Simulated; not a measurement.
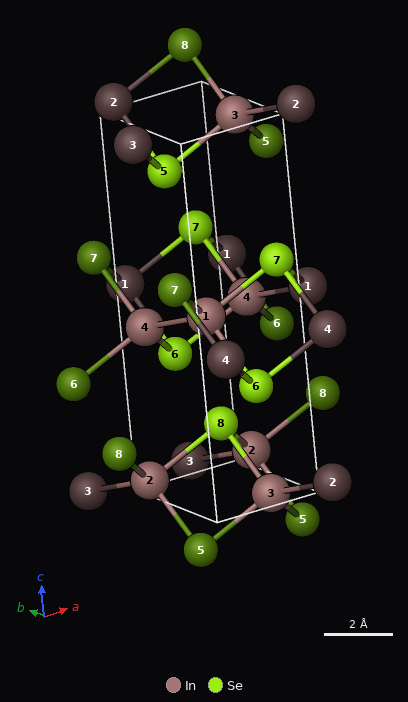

The input geometry (ball-and-stick view of the cell of the calculation, set on other vectors, seen slightly off an axis; neighbours outside the cell are drawn fainter; atoms are numbered from 1 in the order of the input). An atom can appear more than once, as a periodic image.

# Single-point calculation, with input and output: InSe

- system: InSe (P-1, 8 atoms in the cell)
- method: DFT PBE, scalar-relativistic, plane waves, PAW, PAW set soft_1, no spin polarisation

The structure derives from an entry of the Crystallography Open Database. Figures and captions count atoms from 1; the log counts them from 0 in places.

## Log
```
Engine: dft, x86_64-unknown-linux-gnu
Pseudopotentials: kind: paw
Pseudopotential: In, paw, valence charge 13, recommended cutoff 420 eV (normal), [file]
Pseudopotential: Se, paw, valence charge 16, recommended cutoff 420 eV (normal), [file]
Functional definition: PBE
  parameter kappa = 0.804
  parameter beta = 0.06672455060314922
  exchange = pbe_x(kappa = kappa, mu = beta*pi^2/3)
  correlation = pbe_c(beta = beta)
Crystal: 8 atoms, lattice volume = 256.854 Å³
Basis set: ecut = 420 eV, 5015 PW (Γ), exchange–correlation on 60×90×160 points (8 copies of the dense FFT grid, shifted against one another)
Bands: 70, of which v1, the nominal top of the filled ones, is band 58 counted from 1 (57 counted from 0)
Symmetry: 2 space group operations
Space group: P-1 (ITA 2), of the structure as read, at distance tolerance 6.4e-5 Å
k-points: 260 of 512
Non-local potential: In, projectors of the file, l = 0: 2, l = 1: 2, l = 2: 2, l = 3: 1
Non-local potential: Se, projectors of the file, l = 0: 2, l = 1: 2, l = 2: 3, l = 3: 1
PAW form: soft (Blöchl's): semilocal exchange-correlation on the pseudo side does not see the compensation charge
PAW one-centre angular grid: In, 590 points (default); XC on 64 Gauss nodes
PAW one-centre angular grid: Se, 590 points (default); XC on 64 Gauss nodes
Initial density: superposition of atomic densities (chi_scale 0.1, normalization cell, long waves kept (reshape's long-wave potential 0.14 eV rms))
Initial wavefunctions: pseudopotential atomic-orbital guess
Functional: x = pbe(κ = 0.804, μ = 0.2195149727645171), c = pbe(β = 0.06672455060314922)
SCF iter   1: F=—  HF=-44273.767780 eV  |F-HF|=—  |Δ(HF+E_count)|=         —  Δρ=3.84e-2  dr2=7.42e0  ethr=3.10e-3  ⟨swp⟩=6.1  Hψ=70190  notcnv=0  defer=26
preconditioner: auto → Resta (q_TF=auto, 2.390 Å⁻¹)  ε∞=3.0  [insulator: Δε(μ)=0.770 eV  Ē_g=14.353 eV  σ=0.050 eV  W_gap=1.00  n_scr=66 (ndim 8)  ℏωp=20.2 eV  f_vac=0.126  D(μ)=0.00/eV (n_scr^D=0)  ε∞_Penn≈3.0]
SCF iter   2: F=—  HF=-44271.874458 eV  |F-HF|=—  |Δ(HF+E_count)|=    1.89e0  Δρ=1.57e-2  dr2=6.93e-1  ethr=3.10e-3  ⟨swp⟩=4.0  Hψ=35451  notcnv=0  defer=1467
SCF iter   3: F=—  HF=-44271.655101 eV  |F-HF|=—  |Δ(HF+E_count)|=   2.19e-1  Δρ=6.91e-3  dr2=1.58e-1  ethr=5.97e-4  ⟨swp⟩=2.3  Hψ=32435  notcnv=0  defer=1472
SCF iter   4: F=—  HF=-44271.631682 eV  |F-HF|=—  |Δ(HF+E_count)|=   2.34e-2  Δρ=2.27e-3  dr2=5.04e-2  ethr=1.36e-4  ⟨swp⟩=2.5  Hψ=33776  notcnv=0  defer=1472
SCF iter   5: F=—  HF=-44271.629340 eV  |F-HF|=—  |Δ(HF+E_count)|=   2.34e-3  Δρ=8.73e-4  dr2=5.11e-3  ethr=4.34e-5  ⟨swp⟩=2.0  Hψ=21734  notcnv=0  defer=1466
SCF iter   6: F=—  HF=-44271.630674 eV  |F-HF|=—  |Δ(HF+E_count)|=   1.33e-3  Δρ=4.46e-4  dr2=7.06e-4  ethr=4.41e-6  ⟨swp⟩=2.0  Hψ=32433  notcnv=0  defer=1466
SCF iter   7: F=—  HF=-44271.631819 eV  |F-HF|=—  |Δ(HF+E_count)|=   1.15e-3  Δρ=1.16e-4  dr2=6.05e-5  ethr=6.08e-7  ⟨swp⟩=2.0  Hψ=31829  notcnv=0  defer=1466
SCF iter   8: F=—  HF=-44271.631901 eV  |F-HF|=—  |Δ(HF+E_count)|=   8.24e-5  Δρ=3.92e-5  dr2=5.03e-6  ethr=5.22e-8  ⟨swp⟩=2.0  Hψ=32295  notcnv=0  defer=1466
SCF iter   9: F=—  HF=-44271.631923 eV  |F-HF|=—  |Δ(HF+E_count)|=   2.19e-5  Δρ=1.02e-5  dr2=3.48e-7  ethr=4.33e-9  ⟨swp⟩=2.1  Hψ=29236  notcnv=0  defer=1466
SCF iter  10: F=-44271.631924 eV  HF=-44271.631924 eV  |F-HF|=1.06e-7  |Δ(HF+E_count)|=   1.31e-6  Δρ=4.74e-6  dr2=7.80e-8  ethr=8.62e-11  ⟨swp⟩=16.1  Hψ=170058  notcnv=0
SCF 1 converged in 10 iterations: F = -44271.631924 eV  dr2 = 7.80e-8
  Residual-converged pass: ⟨swp⟩=1.0  Hψ=19243  notcnv=0  max |occ|·‖R‖ = 7.1e-9 eV (tolerance 1.0e-8 eV)  dr2=7.80e-8  dr2_onsite=5.24e-8  max |Δocc| = 1.4e-44
  greatest PAW one-centre occupation: 1.000 electrons in one spin orbital (limit 2), on the Se atom at site 7 (counted from 0), in its partial waves of l = 2
```

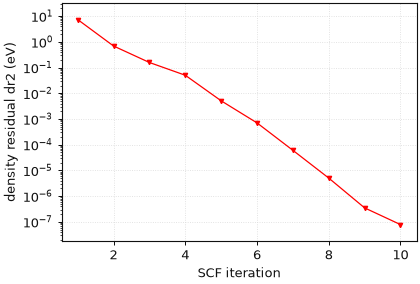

Convergence of the self-consistent field: density residual dr2 against the SCF iteration. The residual falls at every step.

```
SCF converged after 10 iterations
Free energy (F): -44271.631924 eV
Harris-Foulkes:  -44271.631924 eV  (|F-HF|=1.06e-7)
Internal energy: -44271.631924 eV  (E = F + TS)
E sigma→0 (E₀):  -44271.631924 eV
Fermi energy:    6.421299 eV
--- Per-component energies (eV) ---
  E_band       = -1953.297990
  E_kinetic    = 1313.047955
  E_local      = -18225.053889  (includes V_loc(G=0)·N_el)
  E_nonlocal   = -108.461197
  E_hartree    = 8822.358622
  E_xc         = -910.702925
  E_vxc        = -716.772886  (∫ρ·V_xc dr)
  E_paw        = -25357.249945  (= ΣΔE_a)
  E_vpaw       = -1860.765924  (= ΣTr[D̂ρ^β])
  E_aug_tail   = -0.000944  (compensation charges beyond the density's cutoff)
  E_ewald      = -9805.569601
  E_smearing   = -0.000000  (= −TS)
  E_closure    = 0.000000  (closes the sum)
  Σ components = -44271.631924   (vs F -44271.631924, Δ=0.00e0)
--- Forces (eV/Å), atoms counted from 1 ---
  atom   1  In     0.08142259     0.10089547     0.24873663
  atom   2  In     0.14174435    -0.03836373    -0.12180238
  atom   3  In    -0.08142259    -0.10089547    -0.24873663
  atom   4  In    -0.14174435     0.03836373     0.12180238
  atom   5  Se    -0.01118316     0.04706647     0.00677681
  atom   6  Se    -0.54749171     0.20955435     0.40867147
  atom   7  Se     0.01118316    -0.04706647    -0.00677681
  atom   8  Se     0.54749171    -0.20955435    -0.40867147
  max |Σ_I F_I| component: 0.00e0 eV/Å
--- Stress (GPa, compression-positive) ---
        1.242074      -0.531698      -0.893763
       -0.531698       0.399461       0.397841
       -0.893763       0.397841       1.471577
  P = ⅓ Tr σ = 1.0377 GPa (10.377 kbar)
--- Band table (eV; the first three rows and the last of 260) ---
  k-point 0: bands = ["-41.3622", "-41.3614", "-41.3591", "-41.3570", "-41.3400", "-41.3398", "-41.3300", "-41.3298", "-41.3254", "-41.3252", "-41.1747", "-41.1747", "-41.1728", "-41.1728", "-41.1593", "-41.1592", "-41.1498", "-41.1497", "-41.1453", "-41.1453", "-8.7435", "-8.7271", "-8.6182", "-8.6150", "-8.4557", "-8.4551", "-8.4144", "-8.4110", "-8.3825", "-8.3803", "-8.3776", "-8.3767", "-8.3257", "-8.3250", "-8.3015", "-8.3012", "-8.2649", "-8.2649", "-8.1295", "-8.1244", "-7.3933", "-6.8263", "-6.2775", "-5.8085", "0.2275", "0.6877", "1.2745", "2.1711", "2.3718", "3.4342", "3.4774", "3.8366", "4.0002", "4.3802", "4.4612", "4.6570", "4.7100", "5.5002", "7.1208", "7.7367", "7.8953", "8.4538", "9.1439", "9.2880", "9.9290", "10.2227", "11.2505", "11.4861", "11.7255", "11.8125"]
  k-point 1: bands = ["-41.3622", "-41.3614", "-41.3591", "-41.3570", "-41.3400", "-41.3398", "-41.3300", "-41.3298", "-41.3254", "-41.3252", "-41.1747", "-41.1747", "-41.1728", "-41.1728", "-41.1593", "-41.1592", "-41.1498", "-41.1497", "-41.1453", "-41.1453", "-8.7433", "-8.7274", "-8.6181", "-8.6150", "-8.4557", "-8.4551", "-8.4143", "-8.4111", "-8.3825", "-8.3803", "-8.3776", "-8.3767", "-8.3257", "-8.3250", "-8.3015", "-8.3012", "-8.2649", "-8.2649", "-8.1294", "-8.1245", "-7.3897", "-6.8393", "-6.2598", "-5.8168", "0.2290", "0.6827", "1.2838", "2.1422", "2.3991", "3.3914", "3.5014", "3.8340", "4.0029", "4.2891", "4.5879", "4.6600", "4.7282", "5.4718", "7.1608", "7.6869", "7.8794", "8.3277", "9.2442", "9.3404", "9.9357", "10.2083", "11.2450", "11.5257", "11.6665", "11.8977"]
  k-point 2: bands = ["-41.3622", "-41.3614", "-41.3591", "-41.3570", "-41.3400", "-41.3398", "-41.3300", "-41.3298", "-41.3254", "-41.3252", "-41.1747", "-41.1747", "-41.1728", "-41.1728", "-41.1593", "-41.1592", "-41.1498", "-41.1497", "-41.1453", "-41.1453", "-8.7428", "-8.7281", "-8.6180", "-8.6151", "-8.4556", "-8.4551", "-8.4142", "-8.4111", "-8.3825", "-8.3804", "-8.3776", "-8.3767", "-8.3256", "-8.3250", "-8.3015", "-8.3012", "-8.2649", "-8.2649", "-8.1292", "-8.1246", "-7.3807", "-6.8690", "-6.2168", "-5.8392", "0.2329", "0.6704", "1.3078", "2.0819", "2.4595", "3.2913", "3.5580", "3.8261", "4.0122", "4.2172", "4.6610", "4.6675", "4.8553", "5.4033", "7.2588", "7.5841", "7.8284", "8.0949", "9.3807", "9.4877", "9.9532", "10.1741", "11.2431", "11.5626", "11.6568", "12.0241"]
  k-point 259: bands = ["-41.3621", "-41.3614", "-41.3590", "-41.3569", "-41.3400", "-41.3398", "-41.3300", "-41.3298", "-41.3254", "-41.3252", "-41.1746", "-41.1746", "-41.1728", "-41.1728", "-41.1593", "-41.1593", "-41.1498", "-41.1497", "-41.1453", "-41.1453", "-8.7617", "-8.7356", "-8.6571", "-8.6236", "-8.6116", "-8.6075", "-8.4587", "-8.4543", "-8.3899", "-8.3883", "-8.3729", "-8.3717", "-8.3340", "-8.3301", "-8.3191", "-8.3165", "-8.2223", "-8.2216", "-8.0857", "-8.0856", "-6.5405", "-5.9795", "-5.9228", "-5.8299", "-0.2516", "0.2006", "0.6410", "0.7654", "2.0614", "2.9750", "3.3161", "3.4152", "3.7229", "3.8554", "4.1124", "4.1412", "4.4959", "4.7908", "7.7130", "7.7383", "8.0844", "8.9426", "9.3583", "9.6844", "10.1269", "10.3485", "10.5905", "10.8165", "11.3463", "11.9020"]
```

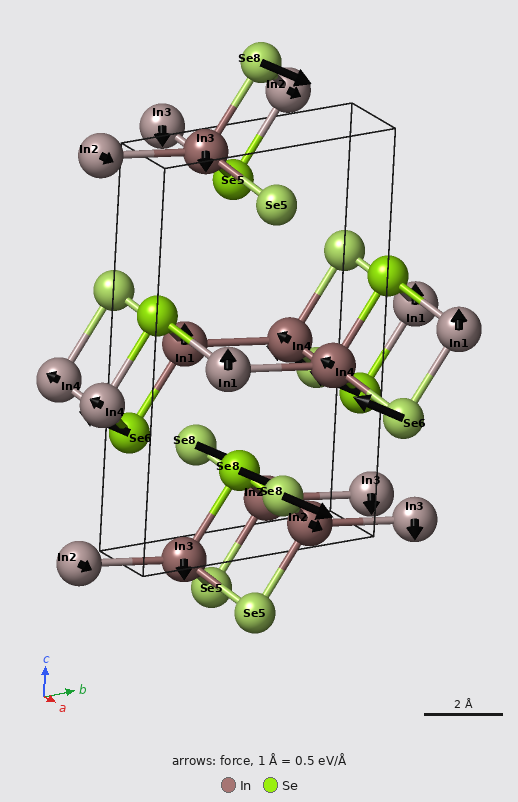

Forces on the atoms as black arrows (ball-and-stick view of the cell of the calculation, set on other vectors, seen at an oblique angle; neighbours outside the cell are drawn fainter; atoms are numbered from 1 in the order of the input); the smallest are left out. The largest act on Se6, Se8 (0.71 eV/Å); In1, In3 (0.28 eV/Å). The geometry is not a stationary point of this energy.

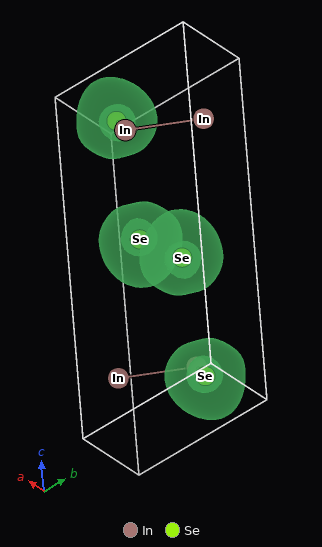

Isosurface of the ELF at 0.65 (green), seen at an oblique angle. Only the valence region is drawn (cores and ρ < 0.01 e/Å³ removed). Sticks mark near contacts. The outline is the cell set on symmetry axes. Profiles from the grid: In–Se (2.67 Å): the ELF is about 0.50 at the midpoint. In–In (2.83 Å): the ELF is about 0.60 at the midpoint. The fields are those of the smooth PAW valence density.

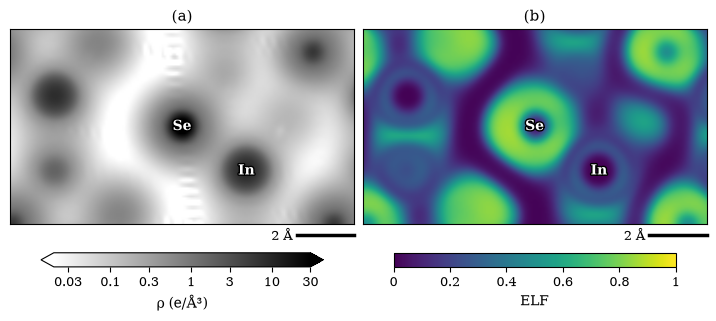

(a) valence electron density; (b) ELF on the (110) plane of the conventional cell. Atoms in the plane: In and Se. In–Se (2.72 Å): the density is about 0.36 e/Å³ at the midpoint; the ELF is about 0.50 at the midpoint. The density dies away to nearly zero in the voids.

This output came from the following input.

## The input
```yaml
crystal:
  lattice:
    - [0.0, -4.12475815, 0.0]
    - [-5.7418854069, -2.062379075, 0.1306417556]
    - [-2.4171919175, -2.062379075, -10.7900958884]
  atoms:
    - { symbol: In, position: [1.0535728043, 0.7311759324, 0.5010922983] }
    - { symbol: In, position: [0.7222291039, 0.2705236562, 0.9456042967] }
    - { symbol: In, position: [-0.0535728043, 0.7688240676, -0.0010922983] }
    - { symbol: In, position: [0.2777708961, 0.2294763438, 0.5543957033] }
    - { symbol: Se, position: [0.5064187626, 0.5342641357, 0.1249024384] }
    - { symbol: Se, position: [0.8262397596, -0.0043749633, 0.6798913449] }
    - { symbol: Se, position: [0.4935812374, 0.9657358643, 0.3750975616] }
    - { symbol: Se, position: [0.1737602404, 0.5043749633, 0.8201086551] }
basis:
  ecutwfc: 420
kpoints:
  mp_grid: { grid: [8, 8, 8] }
hamiltonian:
  xc: pbe
  pseudopotentials: { kind: paw, paw: { folder: soft_1 } }
scf:
  occupations: { method: gaussian, width: 0.05 }
output:
  forces: true
  stress: true
  eigenvalues: true
  write_density: true
  write_potential: true
  elf: true
  volumetric_format: npy
```

Launched with:
```bash
dft run input.yaml --threads 4 --pin off --max-ram 8192MiB --backend cpu --events-out ev --progress --plain --runs-dir out
```

## Results in brief

- outcome: converged
- space group (tolerance 0.01 Å): P-1 (2)
- electrons treated: 116
- free energy: −44271.6319 eV
- Fermi energy: 6.421 eV
- gap on the k-point mesh: 0.84 eV
- pressure: 1.04 GPa
- largest force (length of the vector): 0.715 eV/Å
- hardware: 4 threads of Intel Xeon (Granite Rapids), 32 GiB of memory available, shared host
- wall time: 45 s (CPU time 2.9 min)
- peak memory: 2.8 GiB
